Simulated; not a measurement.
# Run report: C₂H₆O, single-point calculation

System: C₂H₆O.
Method: RKS HSE06 (plane-wave form)-D4/def2-TZVPPD.

The geometry is one partner of a complex, in the basis of both. The input adds 1 ghost centres (basis functions without nuclei or electrons, not drawn) at the places of a partner molecule, so the energy is that in the basis of the pair. The geometry comes from this level: PBE0-D4/def2-TZVP.

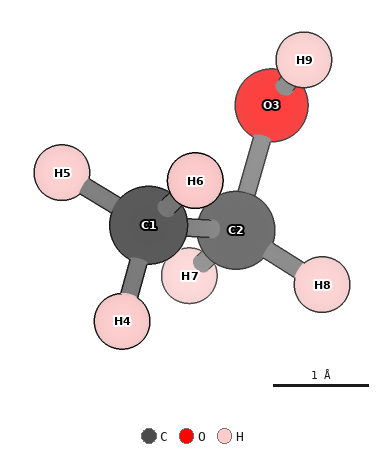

The structure as given in the input (ball-and-stick view, seen at a tilt; atoms are numbered from 1 in the order of the input). Bond lengths as drawn: C–C 1.51 Å, C–H 1.09 Å, C–O 1.44 Å and H–O 0.96 Å.

### Input
```yaml
crystal:
  periodic: [false, false, false]
  atoms:
    - {symbol: C, position_ang: [-0.355630, 0.893687, 0.803028]}
    - {symbol: C, position_ang: [-0.219132, -0.477775, 0.196394]}
    - {symbol: O, position_ang: [0.770367, -0.512936, -0.852077]}
    - {symbol: H, position_ang: [-1.128393, 0.884810, 1.574343]}
    - {symbol: H, position_ang: [-0.630722, 1.635952, 0.051481]}
    - {symbol: H, position_ang: [0.576298, 1.208708, 1.280933]}
    - {symbol: H, position_ang: [-1.154938, -0.792014, -0.272163]}
    - {symbol: H, position_ang: [0.038757, -1.223548, 0.954237]}
    - {symbol: H, position_ang: [1.580114, -0.138950, -0.489736]}
basis:
  gaussian:
    orbitals: "def2-TZVPPD.json"
    ghost_atoms:
      - {symbol: K, position_ang: [0.523279, -1.477835, -3.246441]}
hamiltonian: {xc: hse06, dispersion: d4}
```

Run on 4 threads of Arm Neoverse V2, 23 GiB of memory available, shared host.

Run as:
```bash
dft run in.yaml --threads 4 --pin off --events-out ev --progress --plain --max-ram 9574MiB
```

### What the program printed
```
Functional definition: HSE06
  name "HSE06"
  cite "Heyd, Scuseria & Ernzerhof, J. Chem. Phys. 118, 8207 (2003) doi:10.1063/1.1564060"
  cite "Krukau, Vydrov, Izmaylov & Scuseria, J. Chem. Phys. 125, 224106 (2006) doi:10.1063/1.2404663"
  cite "Heyd & Scuseria, J. Chem. Phys. 120, 7274 (2004) doi:10.1063/1.1668634"
  cite "Ernzerhof & Perdew, J. Chem. Phys. 109, 3313 (1998) doi:10.1063/1.476928"
  cite "Perdew, Burke & Ernzerhof, Phys. Rev. Lett. 77, 3865 (1996) doi:10.1103/PhysRevLett.77.3865"
  parent pbe
  parameter a = 0.25
  parameter omega = 0.11/bohr
  # The whole range is PBE's own exchange, as in plane waves. The composition of these papers is wPBEh.
  exchange = pbe_x - a*pbe_x_sr(omega) + a*exact_x_sr(omega)
  correlation = pbe_c
1144 factors; their error is unknown
124 factors; integrals over basis functions are off by at most 9.2e-6 eV
mean field evaluation 1: about -4207.8931 eV, gradient 6.0e1 eV
mean field evaluation 2: about -4200.7771 eV, gradient 8.3e1 eV
mean field evaluation 4: about -4215.4584 eV, gradient 4.8e0 eV
mean field evaluation 8: about -4215.5017 eV, gradient 5.1e-2 eV
mean field evaluation 16: about -4215.4872 eV, gradient 6.6e-5 eV
mean field -4215.48722363 eV, -154.9162981086 hartree, gradient 6.6e-5 eV, S^2 0.000000; 0 other end points of the search recorded, 0 dependent functions left out
reference -4215.48726990 eV, -154.9162998088 hartree; 13, 13 occupied and 239, 239 virtual orbitals, 1144 factors
Total energy: -4215.56211856 eV, -154.9190504464 hartree
```

### Summary

| quantity | value |
| --- | --- |
| outcome | converged |
| total energy | −4215.5621 eV |
| mean-field energy | −4215.4873 eV |
| dispersion energy | −0.0748 eV |
| SCF solution under orbital rotations | stable |
| wall time | 2 s (CPU time 7.3 s) |
| peak memory | 0.48 GiB |
